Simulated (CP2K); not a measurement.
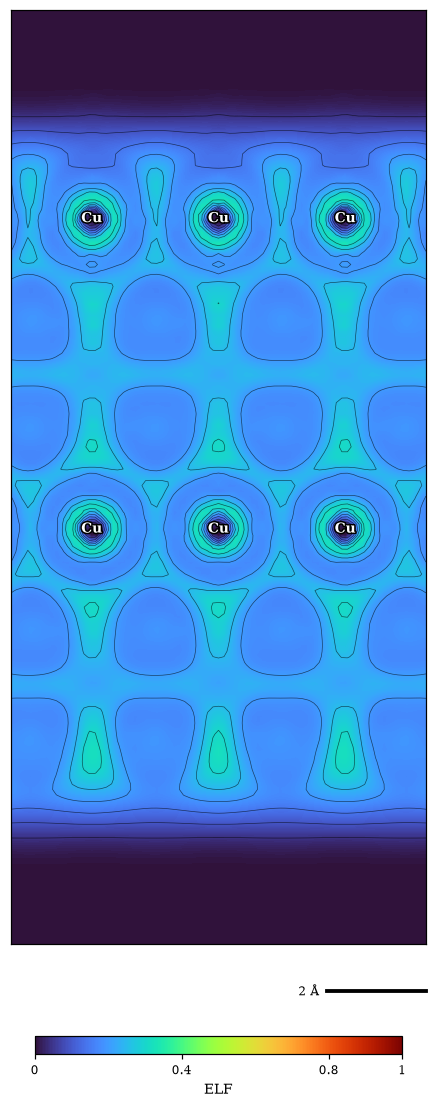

*Cu (slab). Electron localisation function on the (100) plane of the calculation cell, a cut from vacuum to vacuum.*

Computed with CP2K 2026.2, Kohn-Sham DFT of a periodic cell, PBE, GTH-PBE with UZH-TZVP basis.

### What do the fields say about this system?

The section cuts through Cu sites. Atoms just off the plane (Cu, 0.7 Å away) can leave unmarked features too. Cu–Cu (2.56 Å): the ELF is about 0.25 at the midpoint (no localised pair shows between them).

Cost: the CP2K run behind this took 5.8 min (wall time) on 2 MPI ranks of Arm Neoverse V1. The host was shared with other jobs, which can slow a run.
